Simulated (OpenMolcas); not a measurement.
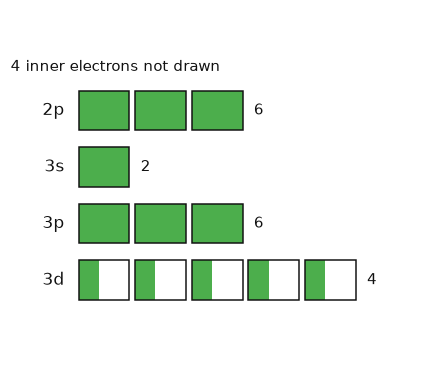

Figure 1. The outer shells of the leading configuration of the lowest level: a box for each of the 2l + 1 orbitals, shaded by the share of the shell that is filled, with the electron count at the right.

**Run report: Fe⁴⁺, multiconfigurational calculation**

System: Fe⁴⁺, among 6 point charges of −1.43 e at 1.97 Å, tetragonal octahedron (D4h), axial distortion 1.04, whose field is part of the energies.
Method: state-averaged SS-CASPT2, IPEA shift 0.25, imaginary shift 0.1 hartree, closed shells 3s 3p correlated, active space 4 electrons in the shell 3d, basis ANO-RCC-VDZP, DKH2 scalar Hamiltonian, spin-orbit coupling by RASSI with atomic mean-field integrals (OpenMolcas).

**The input**
```
&GATEWAY
Coord
1

Fe 0.0 0.0 0.0
Basis=ANO-RCC-VDZP
Group=XYZ
NoMove
AngMom=0.0 0.0 0.0
AMFI
XField
3 Angstrom 0
1.970000 0.000000 0.000000 -1.430000
0.000000 1.970000 0.000000 -1.430000
0.000000 0.000000 2.048800 -1.430000
&SEWARD
&RASSCF
FileOrb=start.orb
Symmetry=1
Spin=5
nActEl=4 0 0
Inactive=3 6
Ras2=5 0
CIRoot=5 5 1
SDav=5
CIMx=300
Iter=120 100
PrWF=0.3
OrbListing=Nothing
MaxOrb=0
>>> COPY $Project.JobIph JOB001
&RASSCF
FileOrb=start.orb
Symmetry=1
Spin=3
nActEl=4 0 0
Inactive=3 6
Ras2=5 0
CIRoot=45 45 1
SDav=45
CIMx=300
Iter=120 100
PrWF=0.3
OrbListing=Nothing
MaxOrb=0
>>> COPY $Project.JobIph JOB002
&RASSCF
FileOrb=start.orb
Symmetry=1
Spin=1
nActEl=4 0 0
Inactive=3 6
Ras2=5 0
CIRoot=50 50 1
SDav=50
CIMx=300
Iter=120 100
PrWF=0.3
OrbListing=Nothing
MaxOrb=0
>>> COPY $Project.JobIph JOB003
&RASSI
NrOfJobIphs=3 5 45 50
1 2 3 4 5
1 2 3 4 5 6 7 8 9 10 11 12 13 14 15 16 17 18 19 20 21 22 23 24 25 26 27
28 29 30 31 32 33 34 35 36 37 38 39 40 41 42 43 44 45
1 2 3 4 5 6 7 8 9 10 11 12 13 14 15 16 17 18 19 20 21 22 23 24 25 26 27
28 29 30 31 32 33 34 35 36 37 38 39 40 41 42 43 44 45 46 47 48 49 50
IphNames
JOB001
JOB002
JOB003
EJob
SpinOrbit
DIPRint=1.0
SOCoupling=1000.0
Subsets=2
Property=9
'ANGMOM' 1 'ANGMOM' 2 'ANGMOM' 3 'MLTPL  1' 1 'MLTPL  1' 2 'MLTPL  1' 3
'AMFI' 1 'AMFI' 2 'AMFI' 3
SOProperty=3
'ANGMOM' 1 'ANGMOM' 2 'ANGMOM' 3
>>> COPY JOB001 $Project.JobIph
&CASPT2
Multistate=5 1 2 3 4 5
NoMult
Frozen=2 3
IPEA=0.25
Imaginary=0.1
MaxIter=60
WThr=0.0 0.3 0.05
PrWF=0.5
NoMix
>>> COPY JOB002 $Project.JobIph
&CASPT2
Multistate=45 1 2 3 4 5 6 7 8 9 10 11 12 13 14 15 16 17 18 19 20 21 22
23 24 25 26 27 28 29 30 31 32 33 34 35 36 37 38 39 40 41 42 43 44 45
NoMult
Frozen=2 3
IPEA=0.25
Imaginary=0.1
MaxIter=60
WThr=0.0 0.3 0.05
PrWF=0.5
NoMix
>>> COPY JOB003 $Project.JobIph
&CASPT2
Multistate=50 1 2 3 4 5 6 7 8 9 10 11 12 13 14 15 16 17 18 19 20 21 22
23 24 25 26 27 28 29 30 31 32 33 34 35 36 37 38 39 40 41 42 43 44 45 46
47 48 49 50
NoMult
Frozen=2 3
IPEA=0.25
Imaginary=0.1
MaxIter=60
WThr=0.0 0.3 0.05
PrWF=0.5
NoMix
```

The file start.orb holds starting orbitals from an earlier step. A driver script formed the levels outside the program, from RASSI's spin-orbit matrix and the CASPT2 energies (for multi-state variants, the effective Hamiltonian), averaged over the components of each term or state. The log and the time are those of the CASPT2 step.

**Output (extracts)**
```
--- CASPT2 ---
Orbital specifications:
      -----------------------

      Symmetry species                           1   2
                                                ag  au
      Frozen orbitals                            2   3
      Inactive orbitals                          1   3
      Active orbitals                            5   0
      Secondary orbitals                         7  13
      Deleted orbitals                           0   0
      Number of basis functions                 15  19
Type of calculation                        SS-CASPT2
      Fock operator                              state-specific
      IPEA shift                                 0.25
      Real shift                                 0.00
      Imaginary shift                            0.10
      The input orbitals will be transformed to quasi-canonical
Reference energy:       -1276.6060429972
      E2 (Non-variational):      -0.2298059728
      Shift correction:          -0.0000477352
      E2 (Variational):          -0.2298537080
      Total energy:           -1276.8358967052
      Residual norm:              0.0000002339
      Reference weight:           0.96928
      Contributions to the CASPT2 correlation energy
      Active & Virtual Only:         -0.0248080910
      One Inactive Excited:          -0.1141554229
      Two Inactive Excited:          -0.0908424589
Reference energy:       -1276.6023473902
      E2 (Non-variational):      -0.2296559470
      Shift correction:          -0.0000475662
      E2 (Variational):          -0.2297035132
      Total energy:           -1276.8320509034
      Residual norm:              0.0000002351
      Reference weight:           0.96933
      Contributions to the CASPT2 correlation energy
      Active & Virtual Only:         -0.0247619811
      One Inactive Excited:          -0.1140487255
      Two Inactive Excited:          -0.0908452404
::    CASPT2 Root  1     Total energy:  -1276.83589671
::    CASPT2 Root  2     Total energy:  -1276.83205090
::    CASPT2 Root  3     Total energy:  -1276.82798551
::    CASPT2 Root  4     Total energy:  -1276.82584972
::    CASPT2 Root  5     Total energy:  -1276.82584972
--- CASPT2 ---
Orbital specifications:
      -----------------------

      Symmetry species                           1   2
                                                ag  au
      Frozen orbitals                            2   3
      Inactive orbitals                          1   3
      Active orbitals                            5   0
      Secondary orbitals                         7  13
      Deleted orbitals                           0   0
      Number of basis functions                 15  19
Type of calculation                        SS-CASPT2
      Fock operator                              state-specific
      IPEA shift                                 0.25
      Real shift                                 0.00
      Imaginary shift                            0.10
      The input orbitals will be transformed to quasi-canonical
Reference energy:       -1276.4843303956
      E2 (Non-variational):      -0.2308881673
      Shift correction:          -0.0000505174
      E2 (Variational):          -0.2309386846
      Total energy:           -1276.7152690802
      Residual norm:              0.0000001022
      Reference weight:           0.96890
      Contributions to the CASPT2 correlation energy
      Active & Virtual Only:         -0.0236677574
      One Inactive Excited:          -0.1213574050
      Two Inactive Excited:          -0.0858630048
Reference energy:       -1276.4843303956
      E2 (Non-variational):      -0.2308881681
      Shift correction:          -0.0000505174
      E2 (Variational):          -0.2309386854
      Total energy:           -1276.7152690810
      Residual norm:              0.0000001022
      Reference weight:           0.96890
      Contributions to the CASPT2 correlation energy
      Active & Virtual Only:         -0.0236677532
      One Inactive Excited:          -0.1213574100
      Two Inactive Excited:          -0.0858630048
::    CASPT2 Root  1     Total energy:  -1276.71526908
::    CASPT2 Root  2     Total energy:  -1276.71526908
::    CASPT2 Root  3     Total energy:  -1276.71475498
::    CASPT2 Root  4     Total energy:  -1276.71403148
::    CASPT2 Root  5     Total energy:  -1276.71313862
::    CASPT2 Root  6     Total energy:  -1276.70969986
::    CASPT2 Root  7     Total energy:  -1276.70969986
::    CASPT2 Root  8     Total energy:  -1276.70957353
::    CASPT2 Root  9     Total energy:  -1276.71034870
::    CASPT2 Root 10     Total energy:  -1276.70936794
::    CASPT2 Root 11     Total energy:  -1276.70936794
::    CASPT2 Root 12     Total energy:  -1276.70926183
::    CASPT2 Root 13     Total energy:  -1276.70926183
::    CASPT2 Root 14     Total energy:  -1276.70980236
::    CASPT2 Root 15     Total energy:  -1276.70619236
::    CASPT2 Root 16     Total energy:  -1276.70312390
::    CASPT2 Root 17     Total energy:  -1276.70225022
::    CASPT2 Root 18     Total energy:  -1276.70225022
::    CASPT2 Root 19     Total energy:  -1276.69392067
::    CASPT2 Root 20     Total energy:  -1276.69349776
::    CASPT2 Root 21     Total energy:  -1276.69349777
::    CASPT2 Root 22     Total energy:  -1276.69238936
::    CASPT2 Root 23     Total energy:  -1276.68847504
::    CASPT2 Root 24     Total energy:  -1276.68875063
::    CASPT2 Root 25     Total energy:  -1276.68875063
::    CASPT2 Root 26     Total energy:  -1276.68783635
::    CASPT2 Root 27     Total energy:  -1276.68782419
::    CASPT2 Root 28     Total energy:  -1276.68188480
::    CASPT2 Root 29     Total energy:  -1276.68188479
::    CASPT2 Root 30     Total energy:  -1276.68138849
--- CASPT2 ---
Orbital specifications:
      -----------------------

      Symmetry species                           1   2
                                                ag  au
      Frozen orbitals                            2   3
      Inactive orbitals                          1   3
      Active orbitals                            5   0
      Secondary orbitals                         7  13
      Deleted orbitals                           0   0
      Number of basis functions                 15  19
Type of calculation                        SS-CASPT2
      Fock operator                              state-specific
      IPEA shift                                 0.25
      Real shift                                 0.00
      Imaginary shift                            0.10
      The input orbitals will be transformed to quasi-canonical
Reference energy:       -1276.4250345554
      E2 (Non-variational):      -0.2318880293
      Shift correction:          -0.0000505462
      E2 (Variational):          -0.2319385756
      Total energy:           -1276.6569731310
      Residual norm:              0.0000000688
      Reference weight:           0.96875
      Contributions to the CASPT2 correlation energy
      Active & Virtual Only:         -0.0221420849
      One Inactive Excited:          -0.1276409651
      Two Inactive Excited:          -0.0821049794
Reference energy:       -1276.4245980931
      E2 (Non-variational):      -0.2321942817
      Shift correction:          -0.0000501334
      E2 (Variational):          -0.2322444151
      Total energy:           -1276.6568425082
      Residual norm:              0.0000000731
      Reference weight:           0.96879
      Contributions to the CASPT2 correlation energy
      Active & Virtual Only:         -0.0222821749
      One Inactive Excited:          -0.1269829892
      Two Inactive Excited:          -0.0829291175
::    CASPT2 Root  1     Total energy:  -1276.65697313
::    CASPT2 Root  2     Total energy:  -1276.65684251
::    CASPT2 Root  3     Total energy:  -1276.65684251
::    CASPT2 Root  4     Total energy:  -1276.65622296
::    CASPT2 Root  5     Total energy:  -1276.65509636
::    CASPT2 Root  6     Total energy:  -1276.65306883
::    CASPT2 Root  7     Total energy:  -1276.65378260
::    CASPT2 Root  8     Total energy:  -1276.65378260
::    CASPT2 Root  9     Total energy:  -1276.65355129
::    CASPT2 Root 10     Total energy:  -1276.65413556
::    CASPT2 Root 11     Total energy:  -1276.65405819
::    CASPT2 Root 12     Total energy:  -1276.65197519
::    CASPT2 Root 13     Total energy:  -1276.65197520
::    CASPT2 Root 14     Total energy:  -1276.65596296
::    CASPT2 Root 15     Total energy:  -1276.65430533
::    CASPT2 Root 16     Total energy:  -1276.65430533
::    CASPT2 Root 17     Total energy:  -1276.65242261
::    CASPT2 Root 18     Total energy:  -1276.65142024
::    CASPT2 Root 19     Total energy:  -1276.64254550
::    CASPT2 Root 20     Total energy:  -1276.64286774
::    CASPT2 Root 21     Total energy:  -1276.64286773
::    CASPT2 Root 22     Total energy:  -1276.64031605
::    CASPT2 Root 23     Total energy:  -1276.63898357
::    CASPT2 Root 24     Total energy:  -1276.61403369
::    CASPT2 Root 25     Total energy:  -1276.61275326
::    CASPT2 Root 26     Total energy:  -1276.60412930
::    CASPT2 Root 27     Total energy:  -1276.60412930
::    CASPT2 Root 28     Total energy:  -1276.60305016
::    CASPT2 Root 29     Total energy:  -1276.57943594
::    CASPT2 Root 30     Total energy:  -1276.57757987
```

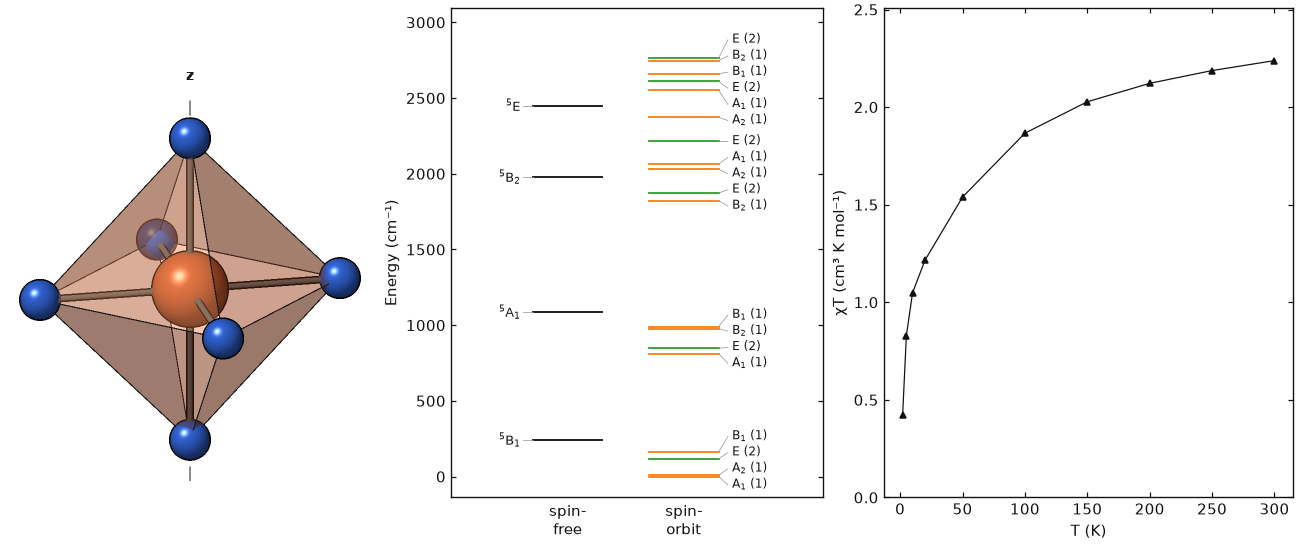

Figure 2. Fe⁴⁺ (3d⁴) among 6 point charges of −1.43 e at 1.97 Å, arranged as: tetragonal octahedron (D4h), axial distortion 1.04, with its levels and susceptibility. Labels give the representation in O, Td, D4 or D3 as the site allows (double group for half-integer spin) where it could be assigned and, in brackets, the degeneracy; spin-free states, where drawn, share the zero of the spin-orbit levels. Powder susceptibility by Van Vleck's formula. The ground level is A₁, non-degenerate, 100 % from states of spin multiplicity 5. The next level lies at 7.0 cm⁻¹ (A₂). The lowest spin-free state is ⁵B₁, from the free-ion D term; of the same spin there follow at 844 cm⁻¹ (⁵A₁), 1,740 cm⁻¹ (⁵B₂) and 2,210 cm⁻¹ (⁵E) above it. χT is 0.421 cm³ K mol⁻¹ at 2 K and 2.24 at 300 K, an effective moment of 4.23 μB.

**Key numbers**

- outcome: converged
- energy of the lowest spin-free term: −1276.83590 hartree
- energy of the lowest spin-orbit level: −1276.83699 hartree
- CASPT2 correlation energy: −0.2299 hartree
- largest spread among components of a term: 0.0 cm⁻¹
- lowest reference weight: 0.957
- hardware: 1 CPU thread, shared host
- wall time: 6.8 s

**Remarks**

To bear in mind: point charges lack covalency, field too small at true ligand charges; small active space favours high spin, ground spin may be wrong.
